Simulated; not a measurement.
# Run report: GdGaCoO₄, geometry relaxation (part 1 of 2)

- system: GdGaCoO₄ (R3m, 7 atoms in the cell)
- method: DFT PBEsol+U, scalar-relativistic, plane waves, PAW, Ueff = 6 eV on Gd f; Ueff = 3.32 eV on Co d, spin-polarised

The structure derives from a Materials Project entry. It belongs to a series of runs on one base structure; here: Lu -> Gd on all its sites, cell and atoms relaxed. Figures and captions count atoms from 1; the log counts them from 0 in places.

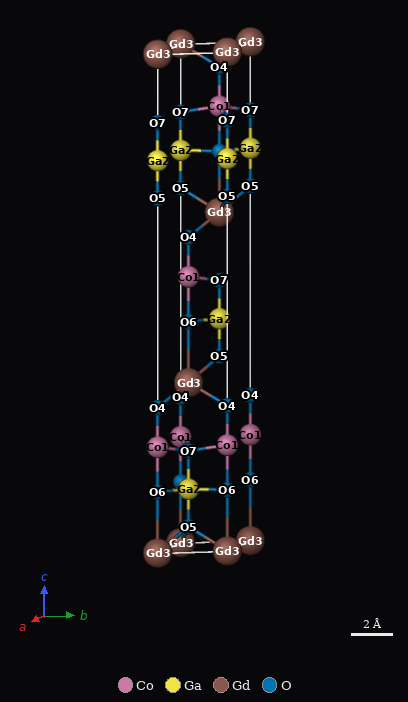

Figure 1. The starting structure (ball-and-stick view of the cell 3 times as large as that of the calculation, set on its symmetry axes, seen slightly off an axis; atoms are numbered from 1 in the order of the input). An atom can appear more than once, as a periodic image.

### Input file
```yaml
crystal:
  lattice:
    - [1.7484896739, 1.0094909839, 8.2968127571]
    - [-1.7484896739, 1.0094909839, 8.2968127571]
    - [0.0, -2.0189819678, 8.2968127571]
  atoms:
    - { symbol: Co, position: [0.7866397572, 0.7866397572, 0.7866397572], spin: -2.72 }
    - { symbol: Ga, position: [0.2123337132, 0.2123337132, 0.2123337132] }
    - { symbol: Gd, position: [0.9989156692, 0.9989156692, 0.9989156692], spin: 7.51 }
    - { symbol: O, position: [0.7077341368, 0.7077341368, 0.7077341368] }
    - { symbol: O, position: [0.2878957416, 0.2878957416, 0.2878957416] }
    - { symbol: O, position: [0.8769073918, 0.8769073918, 0.8769073918] }
    - { symbol: O, position: [0.1359725903, 0.1359725903, 0.1359725903], spin: -0.15 }
basis:
  ecutwfc: 420
kpoints:
  mp_grid: { grid: [9, 9, 9] }
hamiltonian:
  xc: pbesol
  hubbard:
    sites:
      - { species: Gd, l: f, u_eff: 6.0 }
      - { species: Co, l: d, u_eff: 3.32 }
scf:
  occupations: { method: gaussian, width: 0.02 }
  lower_state_search: "off"
output:
  forces: true
  stress: true
  eigenvalues: true
  populations: true
  hubbard: { sites: [{ species: Gd, l: f }] }
magnetization:
  spin_polarized: true
relax:
  adjacent_minimum: "off"
  f_tol: 0.01
  max_steps: 50
  cell: { stress_tol: 0.1 }
```

Machine: 8 threads of Arm Neoverse V2, 24 GiB of memory available, shared host.

Launched with:
```bash
dft run input.yaml --threads 8 --pin off --max-ram 14336MiB --backend cpu --events-out ev --progress --plain --runs-dir out
```

### The program's output
```
basis.fft_grid_basis auto: the FFT boxes are laid along the combinations [[1, 0, -1], [0, 1, -1], [0, 0, 1]] of the cell's own vectors, 3.497, 3.497 and 8.539 Å long. The dense box has 24×24×60 points. Along the cell's own vectors, as sized, it would have 60×60×60, 6.25 times as many. Of the 6 symmetry operations that the crystal satisfies within crystal.symmetry.tolerance (time reversal apart; of a slab, those that keep its plane) the dense box along the cell's own vectors carries 6, and the one as laid loses 4 of those. basis.fft_grid_basis: typed keeps the cell's own vectors: state it where this run's energies or levels are differenced outside the engine with another run's, or held beside a run that keeps those vectors.
Co: projections on atomic orbitals take those of the free atom [Ne] 3s2 3p6 3d7 4s2, of charge +0.00 (hamiltonian.pseudopotentials.projection_atoms); the dataset's partial waves leave at most 1.4e-6 of an orbital's norm unspanned inside its sphere
Ga: projections on atomic orbitals take those of the free atom [Ar] 3d10 4s2 4p1, of charge +0.00 (hamiltonian.pseudopotentials.projection_atoms); the dataset's partial waves leave at most 1.1e-6 of an orbital's norm unspanned inside its sphere
Gd: projections on atomic orbitals take those of the free atom [Kr 4d10] 4f7 5s2 5p6 5d1 6s2, of charge +0.00 (hamiltonian.pseudopotentials.projection_atoms); the dataset's partial waves leave at most 2.5e-4 of an orbital's norm unspanned inside its sphere
O: projections on atomic orbitals take those of the free atom [He] 2s2 2p4, of charge +0.00 (hamiltonian.pseudopotentials.projection_atoms); the dataset's partial waves leave at most 1.9e-8 of an orbital's norm unspanned inside its sphere
Engine: dft, aarch64-unknown-linux-gnu
Pseudopotentials: kind: paw
Pseudopotential: Co, paw, valence charge 17, recommended cutoff 420 eV (normal), Co.paw
Pseudopotential: Ga, paw, valence charge 13, recommended cutoff 420 eV (normal), Ga.paw
Pseudopotential: Gd, paw, valence charge 18, recommended cutoff 420 eV (normal), Gd.paw
Pseudopotential: O, paw, valence charge 6, recommended cutoff 420 eV (normal), O.paw
Functional definition: PBEsol
  exchange = pbesol_x
  correlation = pbesol_c
Crystal: 7 atoms, lattice volume = 87.867 Å³
Basis set: ecut = 420 eV, 1725 PW (Γ), FFT grids on a1−a3, a2−a3, a3, exchange–correlation on 48×48×120 points (8 copies of the dense FFT grid, shifted against one another)
Bands: 50, of which v1, the nominal top of the filled ones, is band 36 counted from 1 (35 counted from 0)
Symmetry: 6 space group operations
Space group: R3m (ITA 160), of the structure as read, at distance tolerance 4.4e-5 Å
Magnetic group: BNS 160.65 (UNI 1295), of the structure as read, at distance tolerance 4.4e-5 Å
k-points: 85 of 729 (time reversal used)
Non-local potential: Co, projectors of the file, l = 0: 3, l = 1: 2, l = 2: 3, l = 3: 1
Non-local potential: Ga, projectors of the file, l = 0: 2, l = 1: 2, l = 2: 3, l = 3: 1
Non-local potential: Gd, projectors of the file, l = 0: 3, l = 1: 2, l = 2: 2, l = 3: 3
Non-local potential: O, projectors of the file, l = 0: 2, l = 1: 2, l = 2: 1
PAW form: soft (Blöchl's): semilocal exchange-correlation on the pseudo side does not see the compensation charge
PAW frozen core: Co, regenerated for the run's functional, and the local potential with it (the file was generated under x = pbe(κ = 0.804, μ = 0.2195149727645171), c = pbe(β = 0.06672455060314922))
PAW frozen core: Ga, regenerated for the run's functional, and the local potential with it (the file was generated under x = pbe(κ = 0.804, μ = 0.2195149727645171), c = pbe(β = 0.06672455060314922))
PAW frozen core: Gd, regenerated for the run's functional, and the local potential with it (the file was generated under x = pbe(κ = 0.804, μ = 0.2195149727645171), c = pbe(β = 0.06672455060314922))
PAW frozen core: O, regenerated for the run's functional, and the local potential with it (the file was generated under x = pbe(κ = 0.804, μ = 0.2195149727645171), c = pbe(β = 0.06672455060314922))
PAW one-centre angular grid: Co, 590 points (default); XC on 64 Gauss nodes
PAW one-centre angular grid: Ga, 590 points (default); XC on 64 Gauss nodes
PAW one-centre angular grid: Gd, 590 points (default); XC on 64 Gauss nodes
PAW one-centre angular grid: O, 110 points (default); XC on 64 Gauss nodes
Initial density: superposition of atomic densities (chi_scale 0.1, normalization cell, long waves kept (reshape's long-wave potential 0.73 eV rms))
Starting moments: Σ|m| = 10.38 μB on 3 of 7 sites
Initial wavefunctions: pseudopotential atomic-orbital guess
Functional: x = pbesol(κ = 0.804, μ = 0.12345679012345678), c = pbesol(β = 0.046)
SCF iter   1: F=—  HF=-20316.570992 eV  |F-HF|=—  |Δ(HF+E_count)|=         —  Δρ=4.39e-1 (↑1.94e-1 ↓4.39e-1)  dr2=6.88e2  dr2_m=1.78e1  M=-1.080 μB ∫|m|=4.869 μB  β_m=0.30  ethr=3.10e-3  ⟨swp⟩=6.0  Hψ=28689  notcnv=0  defer=52
preconditioner: auto → Kerker (q_TF=auto, 2.639 Å⁻¹)  [metal: Δε(μ)=0.003 eV  Ē_g=13.212 eV  σ=0.020 eV  W_gap=0.07  n_scr=30 (ndim 8)  ℏωp=31.2 eV  f_vac=0.000  D(μ)=16.61/eV (n_scr^D=314)]
spin=Collinear: Kerker preconditioning applied to the charge; magnetization (m = ρ↑ − ρ↓) channel mixes plain (no charge-response kernel on spin).
SCF iter   2: F=—  HF=-20368.663457 eV  |F-HF|=—  |Δ(HF+E_count)|=    5.21e1  Δρ=6.05e-1 (↑6.05e-1 ↓2.79e-1)  dr2=7.31e2  dr2_m=2.87e1  M=1.088 μB ∫|m|=1.465 μB  β_m=0.30  ethr=3.10e-3  ⟨swp⟩=9.7  Hψ=31173  notcnv=0  defer=1513
SCF iter   3: F=—  HF=-20306.585132 eV  |F-HF|=—  |Δ(HF+E_count)|=    6.21e1  Δρ=2.56e-1 (↑2.02e-1 ↓2.56e-1)  dr2=9.54e0  dr2_m=4.02e1  M=4.000 μB ∫|m|=10.070 μB  β_m=1.00  ethr=3.10e-3  ⟨swp⟩=5.6  Hψ=25868  notcnv=0  defer=962
SCF iter   4: F=—  HF=-20298.672528 eV  |F-HF|=—  |Δ(HF+E_count)|=    7.91e0  Δρ=4.66e-2 (↑3.39e-2 ↓4.66e-2)  dr2=4.56e0  dr2_m=3.62e-1  M=4.000 μB ∫|m|=10.099 μB  β_m=0.30  ethr=3.10e-3  ⟨swp⟩=4.2  Hψ=22099  notcnv=0  defer=1068
SCF iter   5: F=—  HF=-20307.847659 eV  |F-HF|=—  |Δ(HF+E_count)|=    9.18e0  Δρ=2.89e-1 (↑1.67e-1 ↓2.89e-1)  dr2=2.16e2  dr2_m=1.62e1  M=0.001 μB ∫|m|=8.185 μB  β_m=0.30  ethr=3.10e-3  ⟨swp⟩=4.8  Hψ=21185  notcnv=0  defer=1187
SCF iter   6: F=—  HF=-20307.692150 eV  |F-HF|=—  |Δ(HF+E_count)|=   1.56e-1  Δρ=9.75e-2 (↑9.75e-2 ↓2.73e-2)  dr2=2.23e1  dr2_m=1.66e0  M=2.239 μB ∫|m|=9.856 μB  β_m=1.00  ethr=3.10e-3  ⟨swp⟩=3.7  Hψ=15945  notcnv=0  defer=1384
SCF iter   7: F=—  HF=-20308.658094 eV  |F-HF|=—  |Δ(HF+E_count)|=   9.66e-1  Δρ=9.03e-2 (↑9.03e-2 ↓3.63e-2)  dr2=2.46e1  dr2_m=7.38e-1  M=2.000 μB ∫|m|=9.947 μB  β_m=0.30  ethr=3.10e-3  ⟨swp⟩=3.5  Hψ=12136  notcnv=0  defer=1090
SCF iter   8: F=—  HF=-20308.197057 eV  |F-HF|=—  |Δ(HF+E_count)|=   4.61e-1  Δρ=8.43e-2 (↑8.43e-2 ↓3.01e-2)  dr2=1.51e1  dr2_m=1.09e0  M=2.272 μB ∫|m|=9.969 μB  β_m=0.30  ethr=3.10e-3  ⟨swp⟩=4.6  Hψ=13471  notcnv=0  defer=1057
SCF iter   9: F=—  HF=-20308.530170 eV  |F-HF|=—  |Δ(HF+E_count)|=   3.33e-1  Δρ=8.34e-2 (↑8.34e-2 ↓3.39e-2)  dr2=1.97e1  dr2_m=6.26e-1  M=2.000 μB ∫|m|=9.974 μB  β_m=0.30  ethr=3.10e-3  ⟨swp⟩=2.4  Hψ=10722  notcnv=0  defer=1002
SCF iter  10: F=—  HF=-20308.074662 eV  |F-HF|=—  |Δ(HF+E_count)|=   4.56e-1  Δρ=9.22e-2 (↑9.22e-2 ↓7.86e-2)  dr2=1.71e0  dr2_m=5.39e0  M=4.000 μB ∫|m|=9.993 μB  β_m=0.30  ethr=3.10e-3  ⟨swp⟩=4.7  Hψ=13370  notcnv=0  defer=1002
SCF iter  11: F=—  HF=-20309.508726 eV  |F-HF|=—  |Δ(HF+E_count)|=    1.43e0  Δρ=6.05e-2 (↑6.05e-2 ↓5.87e-2)  dr2=9.48e-1  dr2_m=2.61e0  M=4.000 μB ∫|m|=10.027 μB  β_m=0.30  ethr=2.38e-3  ⟨swp⟩=3.1  Hψ=11789  notcnv=0  defer=980
SCF iter  12: F=—  HF=-20310.280701 eV  |F-HF|=—  |Δ(HF+E_count)|=   7.72e-1  Δρ=4.69e-2 (↑3.40e-2 ↓4.69e-2)  dr2=7.05e-1  dr2_m=1.25e0  M=4.000 μB ∫|m|=10.045 μB  β_m=0.30  ethr=1.32e-3  ⟨swp⟩=5.5  Hψ=18203  notcnv=0  defer=1298
SCF iter  13: F=—  HF=-20310.687978 eV  |F-HF|=—  |Δ(HF+E_count)|=   4.07e-1  Δρ=3.54e-2 (↑2.39e-2 ↓3.54e-2)  dr2=7.45e-1  dr2_m=6.33e-1  M=4.000 μB ∫|m|=10.047 μB  β_m=0.30  ethr=9.79e-4  ⟨swp⟩=2.9  Hψ=9556  notcnv=0  defer=1311
Mixer restart at iter 13: flushing history
spin-set hold released at iteration 13 (site moments contracting): the magnetisation degrees of freedom join the quasi-Newton model from the next iteration; the mixer history was flushed
SCF iter  14: F=—  HF=-20310.771040 eV  |F-HF|=—  |Δ(HF+E_count)|=   8.31e-2  Δρ=2.54e-2 (↑1.71e-2 ↓2.54e-2)  dr2=3.98e-1  dr2_m=3.44e-1  M=4.000 μB ∫|m|=10.049 μB  β_m=0.65  ethr=9.79e-4  ⟨swp⟩=4.5  Hψ=12299  notcnv=0  defer=1279
SCF iter  15: F=—  HF=-20310.916145 eV  |F-HF|=—  |Δ(HF+E_count)|=   1.45e-1  Δρ=4.70e-3 (↑4.70e-3 ↓4.63e-3)  dr2=1.71e-1  dr2_m=4.03e-4  M=4.000 μB ∫|m|=10.052 μB  β_m=0.57  ethr=5.53e-4  ⟨swp⟩=5.1  Hψ=15589  notcnv=0  defer=999
SCF iter  16: F=—  HF=-20310.877640 eV  |F-HF|=—  |Δ(HF+E_count)|=   3.85e-2  Δρ=2.24e-3 (↑2.24e-3 ↓1.51e-3)  dr2=7.64e-2  dr2_m=5.69e-4  M=4.000 μB ∫|m|=10.055 μB  β_m=0.79  ethr=2.38e-4  ⟨swp⟩=5.1  Hψ=16424  notcnv=0  defer=1000
SCF iter  17: F=—  HF=-20310.868991 eV  |F-HF|=—  |Δ(HF+E_count)|=   8.65e-3  Δρ=2.51e-3 (↑2.51e-3 ↓2.45e-3)  dr2=3.99e-2  dr2_m=1.19e-4  M=4.000 μB ∫|m|=10.052 μB  β_m=0.66  ethr=1.06e-4  ⟨swp⟩=5.3  Hψ=14882  notcnv=0  defer=952
SCF iter  18: F=—  HF=-20310.859390 eV  |F-HF|=—  |Δ(HF+E_count)|=   9.60e-3  Δρ=9.69e-4 (↑9.69e-4 ↓7.82e-4)  dr2=7.07e-3  dr2_m=1.02e-4  M=4.000 μB ∫|m|=10.051 μB  β_m=0.83  ethr=5.54e-5  ⟨swp⟩=4.9  Hψ=14575  notcnv=0  defer=968
SCF iter  19: F=—  HF=-20310.858192 eV  |F-HF|=—  |Δ(HF+E_count)|=   1.20e-3  Δρ=8.05e-4 (↑8.05e-4 ↓5.99e-4)  dr2=2.64e-3  dr2_m=5.14e-5  M=4.000 μB ∫|m|=10.050 μB  β_m=0.92  ethr=9.82e-6  ⟨swp⟩=3.6  Hψ=13931  notcnv=0  defer=950
SCF iter  20: F=—  HF=-20310.858080 eV  |F-HF|=—  |Δ(HF+E_count)|=   1.12e-4  Δρ=4.56e-4 (↑4.56e-4 ↓4.39e-4)  dr2=5.85e-4  dr2_m=1.02e-5  M=4.000 μB ∫|m|=10.050 μB  β_m=0.91  ethr=3.67e-6  ⟨swp⟩=3.6  Hψ=15676  notcnv=0  defer=943
SCF iter  21: F=—  HF=-20310.858053 eV  |F-HF|=—  |Δ(HF+E_count)|=   2.71e-5  Δρ=2.37e-4 (↑2.37e-4 ↓1.82e-4)  dr2=1.32e-4  dr2_m=2.95e-6  M=4.000 μB ∫|m|=10.051 μB  β_m=0.96  ethr=8.12e-7  ⟨swp⟩=2.2  Hψ=12666  notcnv=0  defer=934
SCF iter  22: F=—  HF=-20310.858070 eV  |F-HF|=—  |Δ(HF+E_count)|=   1.74e-5  Δρ=8.71e-5 (↑8.71e-5 ↓5.76e-5)  dr2=1.98e-5  dr2_m=7.56e-7  M=4.000 μB ∫|m|=10.051 μB  β_m=0.98  ethr=1.83e-7  ⟨swp⟩=2.1  Hψ=11633  notcnv=0  defer=930
SCF iter  23: F=—  HF=-20310.858075 eV  |F-HF|=—  |Δ(HF+E_count)|=   5.04e-6  Δρ=5.20e-5 (↑5.20e-5 ↓4.77e-5)  dr2=8.23e-6  dr2_m=1.59e-7  M=4.000 μB ∫|m|=10.051 μB  β_m=0.80  ethr=2.74e-8  ⟨swp⟩=2.0  Hψ=13129  notcnv=0  defer=931
SCF iter  24: F=—  HF=-20310.858072 eV  |F-HF|=—  |Δ(HF+E_count)|=   3.57e-6  Δρ=2.80e-5 (↑2.80e-5 ↓1.64e-5)  dr2=1.63e-6  dr2_m=9.02e-8  M=4.000 μB ∫|m|=10.051 μB  β_m=0.75  ethr=1.14e-8  ⟨swp⟩=2.0  Hψ=12260  notcnv=0  defer=931
SCF iter  25: F=—  HF=-20310.858072 eV  |F-HF|=—  |Δ(HF+E_count)|=   6.47e-8  Δρ=1.29e-5 (↑1.29e-5 ↓8.23e-6)  dr2=4.99e-7  dr2_m=1.99e-8  M=4.000 μB ∫|m|=10.051 μB  β_m=0.71  ethr=2.27e-9  ⟨swp⟩=2.0  Hψ=13101  notcnv=0  defer=931
SCF iter  26: F=—  HF=-20310.858072 eV  |F-HF|=—  |Δ(HF+E_count)|=   2.44e-8  Δρ=9.08e-6 (↑9.08e-6 ↓6.68e-6)  dr2=2.50e-7  dr2_m=8.10e-9  M=4.000 μB ∫|m|=10.051 μB  β_m=0.85  ethr=6.92e-10  ⟨swp⟩=2.7  Hψ=13027  notcnv=0  defer=931
SCF iter  27: F=—  HF=-20310.858072 eV  |F-HF|=—  |Δ(HF+E_count)|=   6.74e-8  Δρ=5.13e-6 (↑5.13e-6 ↓4.51e-6)  dr2=1.07e-7  dr2_m=1.70e-9  M=4.000 μB ∫|m|=10.051 μB  β_m=0.93  ethr=3.48e-10  ⟨swp⟩=2.0  Hψ=12555  notcnv=0  defer=931
SCF iter  28: F=-20310.858072 eV  HF=-20310.858072 eV  |F-HF|=1.94e-8  |Δ(HF+E_count)|=   1.07e-8  Δρ=2.06e-6 (↑2.06e-6 ↓1.53e-6)  dr2=3.19e-8  dr2_m=5.69e-10  M=4.000 μB ∫|m|=10.051 μB  ethr=1.39e-10  ⟨swp⟩=12.4  Hψ=44292  notcnv=0
SCF 1 converged in 28 iterations: F = -20310.858072 eV  dr2 = 3.19e-8
  greatest PAW one-centre occupation: 1.004 electrons in one spin orbital (limit 2), on the Co atom at site 0 (counted from 0), in its partial waves of l = 1
relax step   1: F+E_penalty+E_count = -20310.85807193 eV  Δ(F+E_penalty+E_count) = +0.000e0 eV  max|allowed force component| = 3.125e-2 eV/Å  Δτ_max = 0.0000 Å  P = +0.207 GPa  Ω = 87.867 Å³  (28 SCF iters, dr2 threshold 1.00e-7 eV, accepted)
Crystal: 7 atoms, lattice volume = 87.953 Å³
Initial density: handed on by an earlier stage of this run
Starting moments: Σ|m| = 10.38 μB on 3 of 7 sites; this step starts from the density that it was given
Initial wavefunctions: those handed on with the density
iter 1 solved again at ethr=1.57e-7 eV; its pass at ethr=3.10e-3 eV (dr2=1.13e-4 eV) is discarded
SCF iter   1: F=—  HF=-20310.857654 eV  |F-HF|=—  |Δ(HF+E_count)|=         —  Δρ=1.24e-3 (↑1.06e-3 ↓1.24e-3)  dr2=1.18e-4  dr2_m=1.04e-3  M=4.000 μB ∫|m|=10.051 μB  β_m=0.30  ethr=1.57e-7  ⟨swp⟩=2.5  Hψ=34722  notcnv=0
preconditioner: auto → Resta (q_TF=auto, 2.639 Å⁻¹)  ε∞=5.5  [insulator: Δε(μ)=1.758 eV  Ē_g=14.731 eV  σ=0.020 eV  W_gap=1.00  n_scr=30 (ndim 8)  ℏωp=31.2 eV  f_vac=0.067  D(μ)=0.00/eV (n_scr^D=0)  ε∞_Penn≈5.5]
spin=Collinear: Resta preconditioning applied to the charge; magnetization (m = ρ↑ − ρ↓) channel mixes plain (no charge-response kernel on spin).
SCF iter   2: F=—  HF=-20310.857799 eV  |F-HF|=—  |Δ(HF+E_count)|=   1.45e-4  Δρ=8.93e-4 (↑7.58e-4 ↓8.93e-4)  dr2=4.70e-5  dr2_m=5.40e-4  M=4.000 μB ∫|m|=10.051 μB  β_m=0.65  ethr=1.57e-7  ⟨swp⟩=2.0  Hψ=10323  notcnv=0
SCF iter   3: F=—  HF=-20310.857977 eV  |F-HF|=—  |Δ(HF+E_count)|=   1.78e-4  Δρ=9.40e-5 (↑9.40e-5 ↓8.73e-5)  dr2=2.12e-5  dr2_m=9.20e-7  M=4.000 μB ∫|m|=10.051 μB  β_m=0.56  ethr=6.53e-8  ⟨swp⟩=2.0  Hψ=13794  notcnv=0
SCF iter   4: F=—  HF=-20310.857973 eV  |F-HF|=—  |Δ(HF+E_count)|=   4.21e-6  Δρ=1.49e-5 (↑1.22e-5 ↓1.49e-5)  dr2=5.76e-7  dr2_m=4.72e-8  M=4.000 μB ∫|m|=10.051 μB  β_m=0.75  ethr=2.94e-8  ⟨swp⟩=2.0  Hψ=12601  notcnv=0
SCF iter   5: F=-20310.857973 eV  HF=-20310.857973 eV  |F-HF|=1.70e-7  |Δ(HF+E_count)|=  8.80e-10  Δρ=9.84e-6 (↑9.84e-6 ↓8.57e-6)  dr2=2.60e-7  dr2_m=5.49e-9  M=4.000 μB ∫|m|=10.051 μB  ethr=3.73e-10  ⟨swp⟩=6.1  Hψ=34466  notcnv=0
SCF 2 converged in 5 iterations: F = -20310.857973 eV  dr2 = 2.60e-7
[... from here on the iterations of each SCF are left out, up to the last one ...]
relax step   2: F+E_penalty+E_count = -20310.85797291 eV  Δ(F+E_penalty+E_count) = +9.902e-5 eV  max|allowed force component| = 2.721e-2 eV/Å  Δτ_max = 0.0025 Å  P = +0.046 GPa  Ω = 87.953 Å³  energy of the carried Pulay correction = -3.426e-4 eV  (5 SCF iters, dr2 threshold 2.69e-7 eV, accepted)
Crystal: 7 atoms, lattice volume = 88.008 Å³
preconditioner: auto → Resta (q_TF=auto, 2.639 Å⁻¹)  ε∞=5.5  [insulator: Δε(μ)=1.749 eV  Ē_g=14.727 eV  σ=0.020 eV  W_gap=1.00  n_scr=30 (ndim 8)  ℏωp=31.2 eV  f_vac=0.068  D(μ)=0.00/eV (n_scr^D=0)  ε∞_Penn≈5.5]
spin=Collinear: Resta preconditioning applied to the charge; magnetization (m = ρ↑ − ρ↓) channel mixes plain (no charge-response kernel on spin).
SCF 3 converged in 6 iterations: F = -20310.857890 eV  dr2 = 2.08e-8
relax step   3: F+E_penalty+E_count = -20310.85788957 eV  Δ(F+E_penalty+E_count) = +8.334e-5 eV  max|allowed force component| = 1.404e-2 eV/Å  Δτ_max = 0.0012 Å  P = -0.042 GPa  Ω = 88.008 Å³  energy of the carried Pulay correction = -5.613e-4 eV  (6 SCF iters, dr2 threshold 4.63e-8 eV, accepted)
Crystal: 7 atoms, lattice volume = 87.954 Å³
preconditioner: auto → Resta (q_TF=auto, 2.639 Å⁻¹)  ε∞=5.5  [insulator: Δε(μ)=1.737 eV  Ē_g=14.727 eV  σ=0.020 eV  W_gap=1.00  n_scr=30 (ndim 8)  ℏωp=31.2 eV  f_vac=0.067  D(μ)=0.00/eV (n_scr^D=0)  ε∞_Penn≈5.5]
spin=Collinear: Resta preconditioning applied to the charge; magnetization (m = ρ↑ − ρ↓) channel mixes plain (no charge-response kernel on spin).
SCF 4 converged in 8 iterations: F = -20310.857986 eV  dr2 = 1.15e-8
relax step   4: F+E_penalty+E_count = -20310.85798600 eV  Δ(F+E_penalty+E_count) = -9.644e-5 eV  max|allowed force component| = 5.459e-2 eV/Å  Δτ_max = 0.0050 Å  P = +0.073 GPa  Ω = 87.954 Å³  energy of the carried Pulay correction = -3.470e-4 eV  (8 SCF iters, dr2 threshold 1.23e-8 eV, rejected (line search))
Crystal: 7 atoms, lattice volume = 87.992 Å³
preconditioner: auto → Resta (q_TF=auto, 2.639 Å⁻¹)  ε∞=5.5  [insulator: Δε(μ)=1.743 eV  Ē_g=14.725 eV  σ=0.020 eV  W_gap=1.00  n_scr=30 (ndim 8)  ℏωp=31.2 eV  f_vac=0.068  D(μ)=0.00/eV (n_scr^D=0)  ε∞_Penn≈5.5]
spin=Collinear: Resta preconditioning applied to the charge; magnetization (m = ρ↑ − ρ↓) channel mixes plain (no charge-response kernel on spin).
SCF 5 converged in 10 iterations: F = -20310.857986 eV  dr2 = 5.28e-11
```

Cost: the PBEsol+U cell relaxation behind this (7 atoms in its input) took 80 s on 8 threads of Arm Neoverse V2. The machine was shared with other jobs. The program was a development build.
